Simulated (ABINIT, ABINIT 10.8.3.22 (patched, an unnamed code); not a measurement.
# A GW chain in ABINIT: Ca2Pb (Fm-3m)

Aim: the G0W0 gap of Ca2Pb (Fm-3m) on LDA, step by step.

Method: LDA and many-body steps on it, plane waves, in ABINIT 10.8.3.22 (patched build).

**1. The structure**

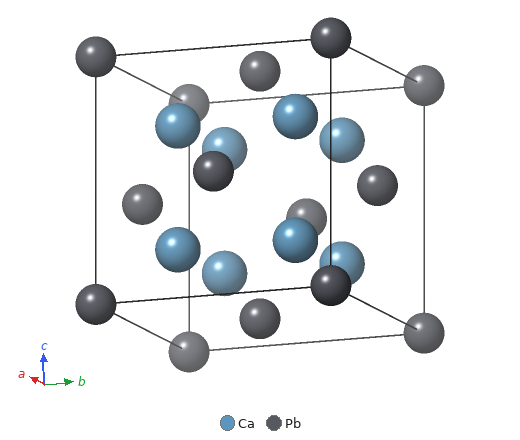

The cell as given, from a free direction (calcium blue, lead dark grey). This picture shows the conventional cell, with its axes. Some periodic images of atoms are drawn too.

Structure file:

```cif
data_structure
_symmetry_space_group_name_H-M 'P 1'
_symmetry_Int_Tables_number 1
_cell_length_a 5.3762
_cell_length_b 5.3762
_cell_length_c 5.3762
_cell_angle_alpha 60.000
_cell_angle_beta 60.000
_cell_angle_gamma 60.000
_cell_volume 109.88
loop_
_atom_site_label
_atom_site_type_symbol
_atom_site_fract_x
_atom_site_fract_y
_atom_site_fract_z
_atom_site_occupancy
Ca1 Ca 0.75000 0.75000 0.75000 1
Ca2 Ca 0.25000 0.25000 0.25000 1
Pb3 Pb 0.00000 0.00000 0.00000 1
```

The cell and positions are those that the Materials Project relaxed with its own functionals (PBE, PBE+U or r2SCAN), kept fixed. Spin-orbit coupling is left out unless a step names it.

**2. Ground state**

This step: ABINIT 10.8.3.22 (patched build); DFT, LDA, plane waves, norm-conserving pseudopotentials.

The ground-state density comes first.

run.abi reads:

```
acell 3*1.0 Angstrom
rprim 
  0.000000000000 3.801573480000 3.801573480000
  3.801573480000 0.000000000000 3.801573480000
  3.801573480000 3.801573480000 0.000000000000
ntypat 2
znucl 20 82
natom 3
typat 1 1 2
xred 
  0.750000000000 0.750000000000 0.750000000000
  0.250000000000 0.250000000000 0.250000000000
  0.000000000000 0.000000000000 0.000000000000
pp_dirpath "pseudos"
pseudos "Ca.upf, Pb.upf"
ecut 30
ngkpt 6 6 6
nshiftk 1
shiftk 0 0 0
kptopt 1
chksymbreak 0
nband 22
occopt 1
tolvrs 1e-10
nstep 60
prtwf 0
optforces 0
optstress 0
indata_prefix "in"
outdata_prefix "out"
tmpdata_prefix "tmp"
```

On the command line:

```sh
abinit run.abi > log
```

Numbers of over 12 decimals in the logs are rounded to 6 here.

The program printed:

```text
.Version 10.8.3.22 of ABINIT. v10.8.2 released Aug 2026.

 Symmetries : space group Fm -3 m (#225); Bravais cF (face-center cubic)
================================================================================
 Values of the parameters that define the memory need of the present run
     intxc =       0    ionmov =       0      iscf =       7    lmnmax =       6
     lnmax =       6     mgfft =      54  mpssoang =       3    mqgrid =    3001
     natom =       3  nloc_mem =       1    nspden =       1   nspinor =       1
    nsppol =       1      nsym =      48    n1xccc =    2501    ntypat =       2
    occopt =       1   xclevel =       1
-    mband =          22        mffmem =           1         mkmem =          16
       mpw =        5846          nfft =      157464          nkpt =          16
================================================================================
  Rough estimation (10% accuracy) of disk space for files :
================================================================================

--------------------------------------------------------------------------------
------------- Echo of variables that govern the present computation ------------
--------------------------------------------------------------------------------
 -outvars: echo values of preprocessed input variables --------
            acell      1.8897261259E+00  1.8897261259E+00  1.8897261259E+00 Bohr

      chksymbreak           0
             ecut      3.00000000E+01 Hartree
-          fftalg         112

              ixc       -1012
              kpt      0.00000000E+00  0.00000000E+00  0.00000000E+00
                       1.66666667E-01  0.00000000E+00  0.00000000E+00
                       3.33333333E-01  0.00000000E+00  0.00000000E+00
                       5.00000000E-01  0.00000000E+00  0.00000000E+00
                       1.66666667E-01  1.66666667E-01  0.00000000E+00
                       3.33333333E-01  1.66666667E-01  0.00000000E+00
                       5.00000000E-01  1.66666667E-01  0.00000000E+00
                      -3.33333333E-01  1.66666667E-01  0.00000000E+00
                      -1.66666667E-01  1.66666667E-01  0.00000000E+00
   [... 5 further rows ...]
                      -3.33333333E-01  3.33333333E-01  1.66666667E-01
                      -3.33333333E-01  5.00000000E-01  1.66666667E-01
         kptrlatt        6    0    0      0    6    0      0    0    6
          kptrlen      6.09576905E+01
P           mkmem          16
            natom           3
            nband          22
            ngfft          54      54      54
             nkpt          16
            nstep          60
             nsym          48
           ntypat           2
              occ      2.000000  2.000000  2.000000  2.000000  2.000000  2.000000
                       2.000000  2.000000  2.000000  2.000000  2.000000  2.000000
                       2.000000  2.000000  2.000000  2.000000  2.000000  0.000000
                       0.000000  0.000000  0.000000  0.000000
        optforces           0
        optstress           0
            prtwf           0
            rprim      0.0000000000E+00  3.8015734800E+00  3.8015734800E+00
[...]
spgroup         225

           tolvrs      1.00000000E-10

             xred      7.5000000000E-01  7.5000000000E-01  7.5000000000E-01
[...]
znucl       20.00000   82.00000

================================================================================

 chkinp: Checking input parameters for consistency.

================================================================================
== DATASET  1 ==================================================================
-   mpi_nproc: 1, omp_nthreads: -1 (-1 if OMP is not activated)

--- !DatasetInfo
iteration_state: {dtset: 1, }
dimensions: {natom: 3, nkpt: 16, mband: 22, nsppol: 1, nspinor: 1, nspden: 1, mpw: 5846, }
cutoff_energies: {ecut:  30.0, pawecutdg:  -1.0, }
electrons: {nelect:   3.40000000E+01, charge:   0.00000000E+00, occopt:   1.00000000E+00, tsmear:   1.00000000E-02, }

 Real(R)+Recip(G) space primitive vectors, cartesian coordinates (Bohr,Bohr^-1):
 R(1)=  0.0000000  7.1839327  7.1839327  G(1)= -0.0695998  0.0695998  0.0695998
 R(2)=  7.1839327  0.0000000  7.1839327  G(2)=  0.0695998 -0.0695998  0.0695998
 R(3)=  7.1839327  7.1839327  0.0000000  G(3)=  0.0695998  0.0695998 -0.0695998
 Unit cell volume ucvol=  7.4150958E+02 bohr^3
 Angles (23,13,12)=  6.00000000E+01  6.00000000E+01  6.00000000E+01 degrees

 getcut: wavevector=  0.0000  0.0000  0.0000  ngfft=  54  54  54
         ecut(hartree)=     30.000   => boxcut(ratio)=   2.15645

--- Pseudopotential description ------------------------------------------------
- Ca Generated using ONCVPSP code by D. R. Hamann
- 20.00000  10.00000  180309                  znucl, zion, pspdat
12 -1012 2 -1 1724                            pspcod,pspxc,lmax,lloc,mmax
     nproj     2     2     2
  pspatm : epsatm=   12.51424511
         --- l  ekb(1:nproj) -->
[...]
pspatm: atomic psp has been read  and splines computed

- Pb Generated using ONCVPSP code by D. R. Hamann
- 82.00000  14.00000  180309                  znucl, zion, pspdat
12 -1012 2 -1 1638                            pspcod,pspxc,lmax,lloc,mmax
     nproj     2     2     2
  pspatm : epsatm=   44.14136491
         --- l  ekb(1:nproj) -->
[...]
pspatm: atomic psp has been read  and splines computed

   2.35177507E+03                                ecore*ucvol(ha*bohr**3)
--------------------------------------------------------------------------------

_setup2: Arith. and geom. avg. npw (full set) are    5817.458    5817.437

================================================================================

--- !BeginCycle
iteration_state: {dtset: 1, }
solver: {iscf: 7, nstep: 60, nline: 4, wfoptalg: 0, }
tolerances: {tolvrs: 1.00E-10, }

     iter   Etot(hartree)      deltaE(h)  residm     vres2
 ETOT  1  -147.32749478006    -1.473E+02 4.056E-01 1.102E+02
 ETOT  2  -147.67216872077    -3.447E-01 7.743E-03 7.699E+00
 ETOT  3  -147.67330840397    -1.140E-03 2.953E-03 1.745E+00
 ETOT  4  -147.67349458621    -1.862E-04 1.612E-03 3.946E-01
 ETOT  5  -147.67352833853    -3.375E-05 1.428E-03 7.488E-03
 ETOT  6  -147.67353126772    -2.929E-06 1.640E-03 3.583E-04
 ETOT  7  -147.67353175944    -4.917E-07 1.006E-03 4.641E-05
 ETOT  8  -147.67353185659    -9.716E-08 1.367E-03 4.913E-06
 ETOT  9  -147.67353187583    -1.924E-08 9.775E-04 7.868E-07
 ETOT 10  -147.67353187976    -3.924E-09 8.691E-04 1.209E-07
 ETOT 11  -147.67353188055    -7.954E-10 7.542E-04 4.045E-08
 ETOT 12  -147.67353188071    -1.590E-10 5.934E-04 7.228E-10
 ETOT 13  -147.67353188075    -3.894E-11 4.824E-04 9.544E-10
 ETOT 14  -147.67353188076    -9.095E-12 3.545E-04 1.776E-11

 At SCF step   14       vres2   =  1.78E-11 < tolvrs=  1.00E-10 =>converged.

--- !ResultsGS
iteration_state: {dtset: 1, }
comment   : Summary of ground state results
lattice_vectors:
- [  0.0000000,   7.1839327,   7.1839327, ]
- [  7.1839327,   0.0000000,   7.1839327, ]
- [  7.1839327,   7.1839327,   0.0000000, ]
lattice_lengths: [  10.15962,   10.15962,   10.15962, ]
lattice_angles: [ 60.000,  60.000,  60.000, ] # degrees, (23, 13, 12)
lattice_volume:   7.4150958E+02
convergence: {deltae: -9.095E-12, res2:  1.776E-11, residm:  3.545E-04, diffor:  0.000E+00, }
etotal    :  -1.47673532E+02
entropy   :   0.00000000E+00
fermie    :   1.20238230E-01
cartesian_stress_tensor: null
pressure_GPa: null
xred      :
- [  7.5000E-01,   7.5000E-01,   7.5000E-01, Ca]
- [  2.5000E-01,   2.5000E-01,   2.5000E-01, Ca]
- [  0.0000E+00,   0.0000E+00,   0.0000E+00, Pb]
cartesian_forces: null
force_length_stats: {min: null, max: null, mean: null, }

 Integrated electronic density in atomic spheres:
 ------------------------------------------------
 Atom  Sphere_radius  Integrated_density
[...]
2        2.00000          7.56899215
    3        2.00000         10.05772113
================================================================================

 ----iterations are completed or convergence reached----

 Mean square residual over all n,k,spin=   57.621E-07; max=  35.451E-05
 reduced coordinates (array xred) for    3 atoms
       0.750000000000      0.750000000000      0.750000000000
       0.250000000000      0.250000000000      0.250000000000
       0.000000000000      0.000000000000      0.000000000000
 rms dE/dt=  0.0000E+00; max dE/dt=  0.0000E+00; dE/dt below (all hartree)
    1       0.000000000000      0.000000000000      0.000000000000
    2       0.000000000000      0.000000000000      0.000000000000
    3       0.000000000000      0.000000000000      0.000000000000

 cartesian coordinates (angstrom) at end:
    1      5.702360     5.702360     5.702360
    2      1.900787     1.900787     1.900787
    3      0.000000     0.000000     0.000000
 length scales=  1.889726125908  1.889726125908  1.889726125908 bohr
              =  1.000000000000  1.000000000000  1.000000000000 angstroms
 prteigrs : about to open file out_EIG
 Fermi (or HOMO) energy (hartree) =   0.12024   Average Vxc (hartree)=  -0.32053
 Eigenvalues (hartree) for nkpt=  16  k points:
 kpt#   1, nband= 22, wtk=  0.00463, kpt=  0.0000  0.0000  0.0000 (reduced coord)
  -1.37516   -1.37436   -0.68701   -0.68701   -0.68701   -0.68388   -0.68388   -0.68388
  -0.44264   -0.44264   -0.44264   -0.44146   -0.44146   -0.16692    0.11230    0.11230
   0.11230    0.15274    0.18699    0.18699    0.28457    0.28699
 prteigrs : prtvol=0 or 1, do not print more k-points.

--- !EnergyTerms
iteration_state     : {dtset: 1, }
comment             : Components of total free energy in Hartree
kinetic             :  6.07045076310444E+01
hartree             :  3.74844660536965E+01
xc                  : -3.42487637913456E+01
Ewald energy        : -8.63954395408478E+01
psp_core            :  3.17160444284959E+00
local_psp           : -1.20592750409794E+02
non_local_psp       : -7.79715626636104E+00
total_energy        : -1.47673531880759E+02
total_energy_eV     : -4.01840151431551E+03
band_energy         : -1.78947651203628E+01

== END DATASET(S) ==============================================================
================================================================================

 -outvars: echo values of variables after computation  --------
           etotal     -1.4767353188E+02
            nband          22
             nkpt          16
          spgroup         225
 [... the other variables as echoed above ...]

 Calculation completed.
```

The job ended after 1.8 min (1 MPI rank of Arm Neoverse V1, shared host; peak memory 0.12 GiB).

This step gave:

```
total energy               : -4018.4015 eV
gap                        : 0.6721 eV
k of the valence top       : 0.5, 0, 0
k of the conduction bottom : 0.5, 0.5, 0
least direct gap           : 0.7222 eV
```

The gap is indirect, with the least direct gap 0.05 eV higher.

**3. Empty states on the mesh, 2×2×2 mesh, 213 bands**

The sums over transitions need many empty states on a uniform mesh; this step solves for them.

Edit run.abi of step 2 so:

```diff
@@ -16,3 +16,3 @@
 ecut 30
-ngkpt 6 6 6
+ngkpt 2 2 2
 nshiftk 1
@@ -21,9 +21,10 @@
 chksymbreak 0
-nband 22
-occopt 1
-tolvrs 1e-10
+iscf -2
+irdden 1
+istwfk *1
+nband 213
+nbdbuf 18
+tolwfr 1e-09
 nstep 60
-prtwf 0
-optforces 0
-optstress 0
+prtvol 0
 indata_prefix "in"
```

On the command line:

```sh
abinit run.abi > log
```

The program printed:

```text
.Version 10.8.3.22 of ABINIT. v10.8.2 released Aug 2026.

 Symmetries : space group Fm -3 m (#225); Bravais cF (face-center cubic)
[... echo of the input left out ...]
== DATASET  1 ==================================================================
-   mpi_nproc: 1, omp_nthreads: -1 (-1 if OMP is not activated)

--- !DatasetInfo
iteration_state: {dtset: 1, }
dimensions: {natom: 3, nkpt: 3, mband: 213, nsppol: 1, nspinor: 1, nspden: 1, mpw: 5817, }
cutoff_energies: {ecut:  30.0, pawecutdg:  -1.0, }
electrons: {nelect:   3.40000000E+01, charge:   0.00000000E+00, occopt:   1.00000000E+00, tsmear:   1.00000000E-02, }

 Real(R)+Recip(G) space primitive vectors, cartesian coordinates (Bohr,Bohr^-1):
 R(1)=  0.0000000  7.1839327  7.1839327  G(1)= -0.0695998  0.0695998  0.0695998
 R(2)=  7.1839327  0.0000000  7.1839327  G(2)=  0.0695998 -0.0695998  0.0695998
 R(3)=  7.1839327  7.1839327  0.0000000  G(3)=  0.0695998  0.0695998 -0.0695998
 Unit cell volume ucvol=  7.4150958E+02 bohr^3
 Angles (23,13,12)=  6.00000000E+01  6.00000000E+01  6.00000000E+01 degrees

 getcut: wavevector=  0.0000  0.0000  0.0000  ngfft=  54  54  54
         ecut(hartree)=     30.000   => boxcut(ratio)=   2.15645

--- Pseudopotential description ------------------------------------------------
- Ca Generated using ONCVPSP code by D. R. Hamann
- 20.00000  10.00000  180309                  znucl, zion, pspdat
12 -1012 2 -1 1724                            pspcod,pspxc,lmax,lloc,mmax
     nproj     2     2     2
  pspatm : epsatm=   12.51424511
         --- l  ekb(1:nproj) -->
             0   10.026170    0.975458
             1    2.942990    0.445396
             2   -3.490458   -1.115963
 pspatm: atomic psp has been read  and splines computed

- Pb Generated using ONCVPSP code by D. R. Hamann
- 82.00000  14.00000  180309                  znucl, zion, pspdat
12 -1012 2 -1 1638                            pspcod,pspxc,lmax,lloc,mmax
     nproj     2     2     2
  pspatm : epsatm=   44.14136491
         --- l  ekb(1:nproj) -->
[...]
pspatm: atomic psp has been read  and splines computed

--------------------------------------------------------------------------------

================================================================================
 prteigrs : about to open file out_EIG
 Non-SCF case, kpt    1 (  0.00000  0.00000  0.00000), residuals and eigenvalues=
  3.71E-10  4.13E-10  3.82E-10  5.25E-10  8.27E-10  4.05E-10  5.32E-10  6.11E-10
  1.64E-10  1.78E-10  2.65E-10  1.53E-10  1.81E-10  1.12E-10  7.06E-11  1.34E-10
  3.86E-10  3.94E-10  1.74E-10  2.41E-10  1.33E-10  5.26E-10  7.72E-10  2.19E-10
[...]
1.52E-04  1.07E-05  3.90E-05  8.78E-04  1.43E-03
 -1.3752E+00 -1.3744E+00 -6.8701E-01 -6.8701E-01 -6.8701E-01 -6.8388E-01
 -6.8388E-01 -6.8388E-01 -4.4264E-01 -4.4264E-01 -4.4264E-01 -4.4146E-01
 -4.4146E-01 -1.6692E-01  1.1230E-01  1.1230E-01  1.1230E-01  1.5274E-01
[...]
2.8649E+00  2.8971E+00  2.8971E+00  2.8971E+00  2.8978E+00  2.9406E+00
  2.9406E+00  2.9406E+00  3.0013E+00  3.0014E+00  3.0023E+00  3.0107E+00
[...]
prteigrs : prtvol=0 or 1, do not print more k-points.

--- !ResultsGS
iteration_state: {dtset: 1, }
comment   : Summary of ground state results
lattice_vectors:
- [  0.0000000,   7.1839327,   7.1839327, ]
- [  7.1839327,   0.0000000,   7.1839327, ]
- [  7.1839327,   7.1839327,   0.0000000, ]
lattice_lengths: [  10.15962,   10.15962,   10.15962, ]
lattice_angles: [ 60.000,  60.000,  60.000, ] # degrees, (23, 13, 12)
lattice_volume:   7.4150958E+02
convergence: {deltae:  0.000E+00, res2:  0.000E+00, residm:  9.950E-10, diffor:  0.000E+00, }
etotal    :  -1.47673532E+02
entropy   :   0.00000000E+00
fermie    :   1.20238230E-01
cartesian_stress_tensor: null
pressure_GPa: null
xred      :
- [  7.5000E-01,   7.5000E-01,   7.5000E-01, Ca]
- [  2.5000E-01,   2.5000E-01,   2.5000E-01, Ca]
- [  0.0000E+00,   0.0000E+00,   0.0000E+00, Pb]
cartesian_forces: null
force_length_stats: {min: null, max: null, mean: null, }

 Integrated electronic density in atomic spheres:
 ------------------------------------------------
 Atom  Sphere_radius  Integrated_density
[...]
================================================================================

 ----iterations are completed or convergence reached----

 Mean square residual over all n,k,spin=   45.815E-11; max=  99.501E-11
 reduced coordinates (array xred) for    3 atoms
[...]
0.250000000000      0.250000000000      0.250000000000
       0.000000000000      0.000000000000      0.000000000000

 cartesian coordinates (angstrom) at end:
    1      5.702360     5.702360     5.702360
    2      1.900787     1.900787     1.900787
    3      0.000000     0.000000     0.000000
 length scales=  1.889726125908  1.889726125908  1.889726125908 bohr
              =  1.000000000000  1.000000000000  1.000000000000 angstroms
 prteigrs : about to open file out_EIG
 Eigenvalues (hartree) for nkpt=   3  k points:
 kpt#   1, nband=213, wtk=  0.12500, kpt=  0.0000  0.0000  0.0000 (reduced coord)
[...]
2.76655    2.79343    2.83300    2.83300    2.83300    2.86492    2.86492    2.89714
   2.89714    2.89714    2.89780    2.94059    2.94060    2.94060    3.00126    3.00137
   3.00227    3.01073    3.01082    3.01323    3.03972
 prteigrs : prtvol=0 or 1, do not print more k-points.

== END DATASET(S) ==============================================================
================================================================================

 -outvars: echo values of variables after computation  --------
            nband         213
             nkpt           3
          spgroup         225
 [... the other variables as echoed above ...]

 Calculation completed.
```

It took 2.9 min on 1 MPI rank; peak memory 0.14 GiB.

Numbers from this step:

```
gap                                                           : 0.6721 eV
k of the valence top                                          : 0.5, 0, 0
k of the conduction bottom                                    : 0.5, 0.5, 0
least direct gap                                              : 0.7222 eV
k points computed                                             : 3
lowest point of the top converged band, above the valence top : 70.6636 eV
```

On this mesh the gap is 0.672 eV.

(Continued in part 2 of 2.)

[Paths, hosts, dates, memory and timing lines, banners, echoed tables and standing remarks are left out of the program output.]

[Logs are printed without paths, hosts, clocks, repeated set-up lines and the standing remarks that a program may print on its own settings, such as how far it seeks lower states.]

[Runs of the session that timed out or met a known fault of the program may be left out.]

[Hosts, paths, dates, database ids (printed as entryN), source tags and the programs' standing remarks are cut or masked in the printed files.]

[G0W0 gaps are taken among the corrected bands and points alone; a level outside them can change the order at an edge.]

[Where the unnamed code stands beside ABINIT at settings called matched, ABINIT's density can come from a denser mesh and the files from another edition; pairs whose starting gaps differed by over 0.03 eV were left out, so agreement reads better than it is.]
